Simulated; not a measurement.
## Al₂₇As₂₆: field-gradient calculation (part 1 of 3)

System: Al₂₇As₂₆ (defect cell, 53 atoms in the cell).
Method: DFT, RPBE, plane waves, PAW, spin-polarised.

The structure derives from an entry of the Crystallography Open Database.

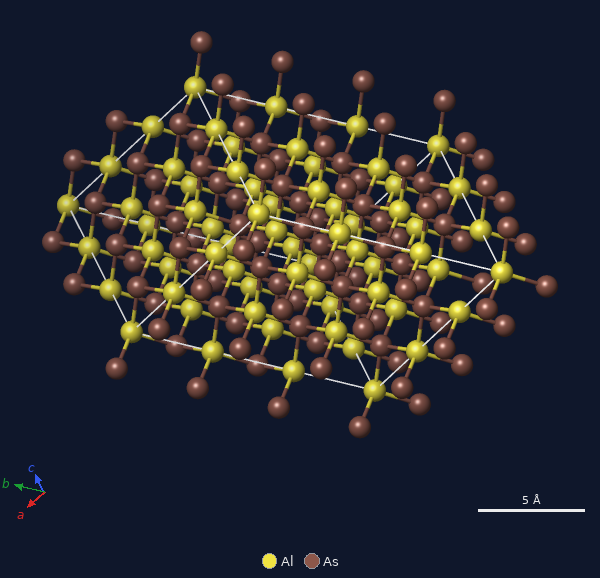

The structure as given in the input (ball-and-stick view of the cell of the calculation, seen at an oblique angle; bonded neighbours outside the cell are drawn too). An atom can appear more than once, as a periodic image.

## Input
```yaml
crystal:
  lattice:
    - [0.0, 8.4912, 8.4912]
    - [8.4912, 0.0, 8.4912]
    - [8.4912, 8.4912, 0.0]
  atoms:
    - { symbol: Al, position: [0.0, 0.0, 0.0], spin: 0.5 }
    - { symbol: Al, position: [0.0, 0.0, 0.3333333333], spin: 0.5 }
    - { symbol: Al, position: [0.0, 0.0, 0.6666666667] }
    - { symbol: Al, position: [0.0, 0.3333333333, 0.0], spin: 0.5 }
    - { symbol: Al, position: [0.0, 0.3333333333, 0.3333333333] }
    - { symbol: Al, position: [0.0, 0.3333333333, 0.6666666667] }
    - { symbol: Al, position: [0.0, 0.6666666667, 0.0] }
    - { symbol: Al, position: [0.0, 0.6666666667, 0.3333333333] }
    - { symbol: Al, position: [0.0, 0.6666666667, 0.6666666667] }
    - { symbol: Al, position: [0.3333333333, 0.0, 0.0], spin: 0.5 }
    - { symbol: Al, position: [0.3333333333, 0.0, 0.3333333333] }
    - { symbol: Al, position: [0.3333333333, 0.0, 0.6666666667] }
    - { symbol: Al, position: [0.3333333333, 0.3333333333, 0.0] }
    - { symbol: Al, position: [0.3333333333, 0.3333333333, 0.3333333333] }
    - { symbol: Al, position: [0.3333333333, 0.3333333333, 0.6666666667] }
    - { symbol: Al, position: [0.3333333333, 0.6666666667, 0.0] }
    - { symbol: Al, position: [0.3333333333, 0.6666666667, 0.3333333333] }
    - { symbol: Al, position: [0.3333333333, 0.6666666667, 0.6666666667] }
    - { symbol: Al, position: [0.6666666667, 0.0, 0.0] }
    - { symbol: Al, position: [0.6666666667, 0.0, 0.3333333333] }
    - { symbol: Al, position: [0.6666666667, 0.0, 0.6666666667] }
    - { symbol: Al, position: [0.6666666667, 0.3333333333, 0.0] }
    - { symbol: Al, position: [0.6666666667, 0.3333333333, 0.3333333333] }
    - { symbol: Al, position: [0.6666666667, 0.3333333333, 0.6666666667] }
    - { symbol: Al, position: [0.6666666667, 0.6666666667, 0.0] }
    - { symbol: Al, position: [0.6666666667, 0.6666666667, 0.3333333333] }
    - { symbol: Al, position: [0.6666666667, 0.6666666667, 0.6666666667] }
    - { symbol: As, position: [0.0833333333, 0.0833333333, 0.4166666667] }
    - { symbol: As, position: [0.0833333333, 0.0833333333, 0.75] }
    - { symbol: As, position: [0.0833333333, 0.4166666667, 0.0833333333] }
    - { symbol: As, position: [0.0833333333, 0.4166666667, 0.4166666667] }
    - { symbol: As, position: [0.0833333333, 0.4166666667, 0.75] }
    - { symbol: As, position: [0.0833333333, 0.75, 0.0833333333] }
    - { symbol: As, position: [0.0833333333, 0.75, 0.4166666667] }
    - { symbol: As, position: [0.0833333333, 0.75, 0.75] }
    - { symbol: As, position: [0.4166666667, 0.0833333333, 0.0833333333] }
    - { symbol: As, position: [0.4166666667, 0.0833333333, 0.4166666667] }
    - { symbol: As, position: [0.4166666667, 0.0833333333, 0.75] }
    - { symbol: As, position: [0.4166666667, 0.4166666667, 0.0833333333] }
    - { symbol: As, position: [0.4166666667, 0.4166666667, 0.4166666667] }
    - { symbol: As, position: [0.4166666667, 0.4166666667, 0.75] }
    - { symbol: As, position: [0.4166666667, 0.75, 0.0833333333] }
    - { symbol: As, position: [0.4166666667, 0.75, 0.4166666667] }
    - { symbol: As, position: [0.4166666667, 0.75, 0.75] }
    - { symbol: As, position: [0.75, 0.0833333333, 0.0833333333] }
    - { symbol: As, position: [0.75, 0.0833333333, 0.4166666667] }
    - { symbol: As, position: [0.75, 0.0833333333, 0.75] }
    - { symbol: As, position: [0.75, 0.4166666667, 0.0833333333] }
    - { symbol: As, position: [0.75, 0.4166666667, 0.4166666667] }
    - { symbol: As, position: [0.75, 0.4166666667, 0.75] }
    - { symbol: As, position: [0.75, 0.75, 0.0833333333] }
    - { symbol: As, position: [0.75, 0.75, 0.4166666667] }
    - { symbol: As, position: [0.75, 0.75, 0.75] }
magnetization:
  spin_polarized: true
total_charge: 0
kpoints:
  mp_grid: { grid: [2, 2, 2] }
scf:
  occupations: { method: tetrahedron }
hamiltonian:
  xc: rpbe
  pseudopotentials: { kind: paw }
output:
  forces: true
  stress: true
  populations: true
  efg:
    quadrupole_moments_barn: { Al: 0.1466, As: 0.311 }
    contact_densities: true
```

Hardware: 4 threads of Arm Neoverse V1, 24 GiB of memory available, shared host.

Command:
```bash
dft run input.yaml --threads 4 --pin off --max-ram 10240MiB --backend cpu --events-out ev --progress --plain --runs-dir out
```

## Output
```
Warning: output.forces, output.stress, relax.cell or npt_langevin: where a Kohn–Sham band that disperses or a degenerate level is filled in part under the method tetrahedron, the forces or the stress that this run publishes need not agree with its energy (scf.occupations.method in the input reference, under Limitations); prefer a smearing scheme for the forces or the stress
band count auto-derived: 296 (N_el = 471.0; filled up to band 236; 290 by the electrons, moments and atoms)
Engine: dft, aarch64-unknown-linux-gnu
Pseudopotentials: kind: paw
Pseudopotential: Al, paw, valence charge 3, recommended cutoff 420 eV (normal), Al.paw
Pseudopotential: As, paw, valence charge 15, recommended cutoff 420 eV (normal), As.paw
Functional definition: RPBE
  parameter kappa = 0.804
  parameter beta = 0.06672455060314922
  exchange = rpbe_x(kappa = kappa, mu = beta*pi^2/3)
  correlation = pbe_c(beta = beta)
Crystal: 53 atoms, lattice volume = 1224.439 Å³
Basis set: ecut = 420 eV, 23973 PW (Γ), exchange–correlation on 162×162×162 points (8 copies of the dense FFT grid, shifted against one another)
Bands: 296, of which v1, the nominal top of the filled ones, is band 236 counted from 1 (235 counted from 0)
Symmetry: 24 space group operations
Space group: F-43m (ITA 216), of the structure as read, at distance tolerance 1.1e-4 Å
Magnetic group: BNS 216.74 (UNI 1576), of the structure as read, at distance tolerance 1.1e-4 Å
k-points: 3 of 8
Non-local potential: Al, projectors of the file, l = 0: 2, l = 1: 2, l = 2: 1
Non-local potential: As, projectors of the file, l = 0: 2, l = 1: 2, l = 2: 3, l = 3: 1
PAW form: soft (Blöchl's): semilocal exchange-correlation on the pseudo side does not see the compensation charge
PAW frozen core: Al, regenerated for the run's functional, and the local potential with it (the file was generated under x = pbe(κ = 0.804, μ = 0.2195149727645171), c = pbe(β = 0.06672455060314922))
PAW frozen core: As, regenerated for the run's functional, and the local potential with it (the file was generated under x = pbe(κ = 0.804, μ = 0.2195149727645171), c = pbe(β = 0.06672455060314922))
PAW one-centre angular grid: Al, 110 points (default); XC on 64 Gauss nodes
PAW one-centre angular grid: As, 590 points (default); XC on 64 Gauss nodes
Initial density: superposition of atomic densities (chi_scale 0.1, normalization cell)
Starting moments: Σ|m| = 2 μB on 4 of 53 sites
Initial wavefunctions: pseudopotential atomic-orbital guess
Functional: x = rpbe, c = pbe(β = 0.06672455060314922)
SCF iter   1: F=—  HF=-141029.719767 eV  |F-HF|=—  |Δ(HF+E_count)|=         —  Δρ=1.91e-2 (↑1.90e-2 ↓1.91e-2)  dr2=2.40e1  dr2_m=2.84e-2  M=0.862 μB ∫|m|=1.019 μB  β_m=0.30  ethr=3.10e-3  ⟨swp⟩=6.0  Hψ=6748  notcnv=0  defer=62
preconditioner: auto → Kerker (q_TF=auto, 2.327 Å⁻¹)  [metal: no gap  n_scr=258 (ndim 8)  ℏωp=15.4 eV  f_vac=0.000]
spin=Collinear: Kerker preconditioning applied to the charge; magnetization (m = ρ↑ − ρ↓) channel mixes plain (no charge-response kernel on spin).
SCF iter   2: F=—  HF=-141028.130879 eV  |F-HF|=—  |Δ(HF+E_count)|=    1.59e0  Δρ=1.50e-2 (↑1.50e-2 ↓1.50e-2)  dr2=1.48e1  dr2_m=1.66e-2  M=0.746 μB ∫|m|=0.901 μB  β_m=0.30  ethr=3.10e-3  ⟨swp⟩=1.0  Hψ=2046  notcnv=0  defer=129
SCF iter   3: F=—  HF=-141025.114645 eV  |F-HF|=—  |Δ(HF+E_count)|=    3.02e0  Δρ=3.24e-3 (↑3.09e-3 ↓3.24e-3)  dr2=4.09e-1  dr2_m=9.00e-3  M=0.589 μB ∫|m|=0.774 μB  β_m=0.30  ethr=3.10e-3  ⟨swp⟩=3.0  Hψ=2540  notcnv=0  defer=159
SCF iter   4: F=—  HF=-141025.187191 eV  |F-HF|=—  |Δ(HF+E_count)|=   7.25e-2  Δρ=2.51e-3 (↑2.39e-3 ↓2.51e-3)  dr2=2.57e-1  dr2_m=5.29e-3  M=0.556 μB ∫|m|=0.718 μB  β_m=0.30  ethr=8.68e-5  ⟨swp⟩=2.3  Hψ=3382  notcnv=0  defer=312
SCF iter   5: F=—  HF=-141025.530475 eV  |F-HF|=—  |Δ(HF+E_count)|=   3.43e-1  Δρ=1.03e-3 (↑1.01e-3 ↓1.03e-3)  dr2=3.89e-2  dr2_m=3.16e-3  M=0.518 μB ∫|m|=0.666 μB  β_m=0.30  ethr=5.45e-5  ⟨swp⟩=3.0  Hψ=2969  notcnv=0  defer=312
SCF iter   6: F=—  HF=-141025.515090 eV  |F-HF|=—  |Δ(HF+E_count)|=   1.54e-2  Δρ=7.36e-4 (↑7.25e-4 ↓7.36e-4)  dr2=1.24e-2  dr2_m=1.93e-3  M=0.493 μB ∫|m|=0.627 μB  β_m=0.30  ethr=8.25e-6  ⟨swp⟩=3.0  Hψ=2956  notcnv=0  defer=312
SCF iter   7: F=—  HF=-141025.533176 eV  |F-HF|=—  |Δ(HF+E_count)|=   1.81e-2  Δρ=5.40e-4 (↑5.30e-4 ↓5.40e-4)  dr2=5.47e-3  dr2_m=1.20e-3  M=0.473 μB ∫|m|=0.595 μB  β_m=0.30  ethr=2.62e-6  ⟨swp⟩=2.3  Hψ=2155  notcnv=0  defer=312
Mixer restart at iter 7: flushing history
spin-set hold released at iteration 7 (site moments contracting): the magnetisation degrees of freedom join the quasi-Newton model from the next iteration; the mixer history was flushed
SCF iter   8: F=—  HF=-141025.537317 eV  |F-HF|=—  |Δ(HF+E_count)|=   4.14e-3  Δρ=4.10e-4 (↑4.02e-4 ↓4.10e-4)  dr2=3.58e-3  dr2_m=7.54e-4  M=0.456 μB ∫|m|=0.569 μB  β_m=0.52  ethr=1.16e-6  ⟨swp⟩=2.2  Hψ=2932  notcnv=0  defer=312
SCF iter   9: F=—  HF=-141025.548126 eV  |F-HF|=—  |Δ(HF+E_count)|=   1.08e-2  Δρ=1.84e-4 (↑1.66e-4 ↓1.84e-4)  dr2=1.21e-3  dr2_m=1.65e-4  M=0.412 μB ∫|m|=0.508 μB  β_m=0.73  ethr=7.61e-7  ⟨swp⟩=4.2  Hψ=3181  notcnv=0  defer=312
SCF iter  10: F=—  HF=-141025.557001 eV  |F-HF|=—  |Δ(HF+E_count)|=   8.87e-3  Δρ=7.11e-5 (↑4.78e-5 ↓7.11e-5)  dr2=3.85e-4  dr2_m=1.76e-5  M=0.361 μB ∫|m|=0.448 μB  β_m=0.87  ethr=2.58e-7  ⟨swp⟩=3.2  Hψ=2198  notcnv=0  defer=312
SCF iter  11: F=—  HF=-141025.563134 eV  |F-HF|=—  |Δ(HF+E_count)|=   6.13e-3  Δρ=2.64e-5 (↑1.60e-5 ↓2.64e-5)  dr2=1.52e-4  dr2_m=2.41e-6  M=0.319 μB ∫|m|=0.400 μB  β_m=0.93  ethr=8.18e-8  ⟨swp⟩=3.5  Hψ=2227  notcnv=0  defer=312
SCF iter  12: F=—  HF=-141025.565725 eV  |F-HF|=—  |Δ(HF+E_count)|=   2.59e-3  Δρ=1.13e-5 (↑9.61e-6 ↓1.13e-5)  dr2=5.45e-5  dr2_m=8.06e-8  M=0.300 μB ∫|m|=0.378 μB  β_m=0.97  ethr=3.22e-8  ⟨swp⟩=3.3  Hψ=2210  notcnv=0  defer=312
SCF iter  13: F=—  HF=-141025.565528 eV  |F-HF|=—  |Δ(HF+E_count)|=   1.97e-4  Δρ=6.93e-6 (↑6.93e-6 ↓6.75e-6)  dr2=5.70e-6  dr2_m=2.30e-7  M=0.293 μB ∫|m|=0.370 μB  β_m=0.96  ethr=1.16e-8  ⟨swp⟩=2.8  Hψ=2367  notcnv=0  defer=312
SCF iter  14: F=—  HF=-141025.565387 eV  |F-HF|=—  |Δ(HF+E_count)|=   1.41e-4  Δρ=3.78e-6 (↑3.78e-6 ↓3.77e-6)  dr2=1.66e-6  dr2_m=7.08e-8  M=0.294 μB ∫|m|=0.371 μB  β_m=0.82  ethr=1.21e-9  ⟨swp⟩=3.0  Hψ=2966  notcnv=0  defer=312
SCF iter  15: F=—  HF=-141025.565183 eV  |F-HF|=—  |Δ(HF+E_count)|=   2.04e-4  Δρ=1.85e-6 (↑1.59e-6 ↓1.85e-6)  dr2=3.87e-7  dr2_m=1.29e-8  M=0.295 μB ∫|m|=0.373 μB  β_m=0.91  ethr=3.53e-10  ⟨swp⟩=3.0  Hψ=2968  notcnv=0  defer=312
SCF iter  16: F=—  HF=-141025.565015 eV  |F-HF|=—  |Δ(HF+E_count)|=   1.68e-4  Δρ=8.34e-7 (↑7.40e-7 ↓8.34e-7)  dr2=8.93e-8  dr2_m=3.02e-9  M=0.297 μB ∫|m|=0.374 μB  β_m=0.96  ethr=2.12e-11  ⟨swp⟩=7.8  Hψ=8407  notcnv=0
SCF iter  17: F=-141025.564927 eV  HF=-141025.564927 eV  |F-HF|=2.85e-9  |Δ(HF+E_count)|=   8.74e-5  Δρ=2.97e-7 (↑2.51e-7 ↓2.97e-7)  dr2=6.37e-9  dr2_m=4.28e-10  M=0.297 μB ∫|m|=0.375 μB  ethr=1.90e-11  ⟨swp⟩=2.0  Hψ=5079  notcnv=0
SCF 1 converged in 17 iterations: F = -141025.564927 eV  dr2 = 6.37e-9
  greatest PAW one-centre occupation: 0.999 electrons in one spin orbital (limit 2), on the As atom at site 44 (counted from 0), in its partial waves of l = 2
```

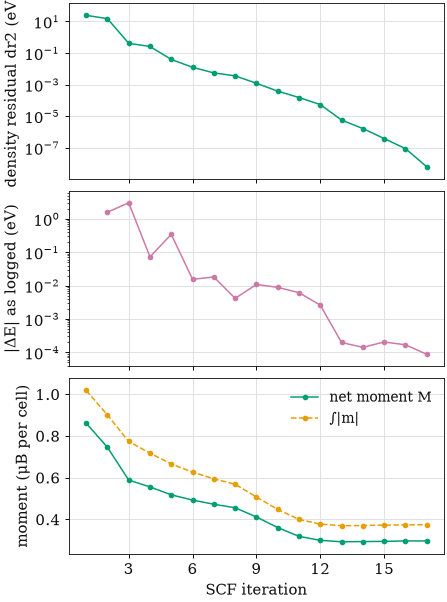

Convergence of the self-consistent field: density residual dr2, size of the energy change and magnetic moment against the SCF iteration. The residual falls at every step. The net moment goes from 0.9 to 0.3 μB per cell.

```
this state was not tested for a lower state beside it, because cold or Methfessel-Paxton smearing, or corrected tetrahedra, fill the levels in a way that the test cannot read (fill_not_monotonic; see scf.lower_state_search)
SCF converged after 17 iterations
Magnetization: 0.2972 μB (235.6486 up, 235.3514 down)
Absolute magnetization: 0.3763 μB (∫|ρ↑−ρ↓|, with the PAW one-centre terms)
Spin contamination: 0.0006 ħ² per cell (⟨S²⟩ above its minimum at these occupations)
Per-site moments (μB) at R_I (Å): [(0.016070129035009637, 1.011119299934483), (0.016070129035009793, 1.011119299934483), (0.003358793598658314, 1.0111192998333711), (0.016070129035009872, 1.011119299934483), (-0.000284599150279999, 1.0111192999344834), (-0.0002845991502800652, 1.0111192999344831), (0.0033587935986582216, 1.0111192998333711), (-0.00028459915028009654, 1.0111192999344831), (0.003358793598658292, 1.0111192998333711), (0.016070129035009748, 1.011119299934483), (-0.00028459915028002683, 1.0111192999344834), (-0.0002845991502801671, 1.0111192999344831), (-0.00028459915027994356, 1.0111192999344834), (-0.000361372139113153, 1.0111193001367074), (-0.00028459915028005166, 1.0111192999344834), (-0.00028459915028011975, 1.011119299934483), (-0.0002845991502801802, 1.0111192999344834), (-0.0002170112680787078, 1.0111192998333711), (0.0033587935986581427, 1.0111192998333711), (-0.0002845991502800655, 1.0111192999344831), (0.003358793598658253, 1.0111192998333711), (-0.00028459915027998785, 1.011119299934483), (-0.00028459915028005296, 1.0111192999344834), (-0.00021701126807863137, 1.0111192998333711), (0.003358793598658228, 1.0111192998333711), (-0.00021701126807877397, 1.0111192998333711), (-0.00021701126807872952, 1.011119299833373), (0.0011715770049505361, 1.011119299833372), (0.0011715770049505034, 1.011119299833373), (0.0011715770049507052, 1.011119299833372), (4.760208499217015e-6, 1.0111193000355954), (0.001171577004950576, 1.0111192998333716), (0.0011715770049507215, 1.011119299833373), (0.0011715770049507623, 1.0111192998333716), (-0.00018345097416218824, 1.0111192998333711), (0.0011715770049504355, 1.011119299833372), (4.760208499065015e-6, 1.0111193000355954), (0.001171577004950518, 1.0111192998333716), (4.7602084990747636e-6, 1.0111193000355951), (4.76020849902359e-6, 1.0111193000355951), (5.6374020765717934e-5, 1.0111192999344831), (0.0011715770049505615, 1.0111192998333716), (5.637402076570714e-5, 1.0111192999344831), (5.6374020765727726e-5, 1.011119299934483), (0.0011715770049506378, 1.011119299833373), (0.001171577004950788, 1.0111192998333716), (-0.00018345097416226029, 1.0111192998333711), (0.0011715770049505892, 1.0111192998333716), (5.637402076575071e-5, 1.0111192999344831), (5.637402076579671e-5, 1.011119299934483), (-0.00018345097416210112, 1.0111192998333711), (5.6374020765987474e-5, 1.011119299934483), (-0.00018345097416201244, 1.0111192998333711)]
Free energy (F): -141025.564927 eV
Harris-Foulkes:  -141025.564927 eV  (|F-HF|=2.85e-9)
Internal energy: -141025.569557 eV  (E = F + TS)
E sigma→0 (E₀):  -141025.564927 eV
Entropy (-TS):   0.004630 eV (0.087 meV/atom)
Fermi energy:    7.530458 eV
--- Per-component energies (eV) ---
  E_band       = -6974.318125
  E_kinetic    = 3308.955492
  E_local      = -56561.971889  (includes V_loc(G=0)·N_el)
  E_nonlocal   = -17195.110689
  E_hartree    = 30169.038312
  E_xc         = -3136.435639
  E_vxc        = -2835.993742  (∫ρ·V_xc dr)
  E_paw        = -60560.976227  (= ΣΔE_a)
  E_vpaw       = 5971.724520  (= ΣTr[D̂ρ^β])
  E_aug_tail   = 0.000155  (compensation charges beyond the density's cutoff)
  E_ewald      = -37042.514984
  E_core_change = -6.554089  (= ΣΔE_core)
  E_smearing   = 0.004630  (= −TS)
  E_closure    = -0.000000  (closes the sum)
  Σ components = -141025.564927   (vs F -141025.564927, Δ=0.00e0)
```

Time and hardware: the run behind this (53 atoms in its input) took 91 s on 4 threads of Arm Neoverse V1. The machine was shared, and the program was a development build.
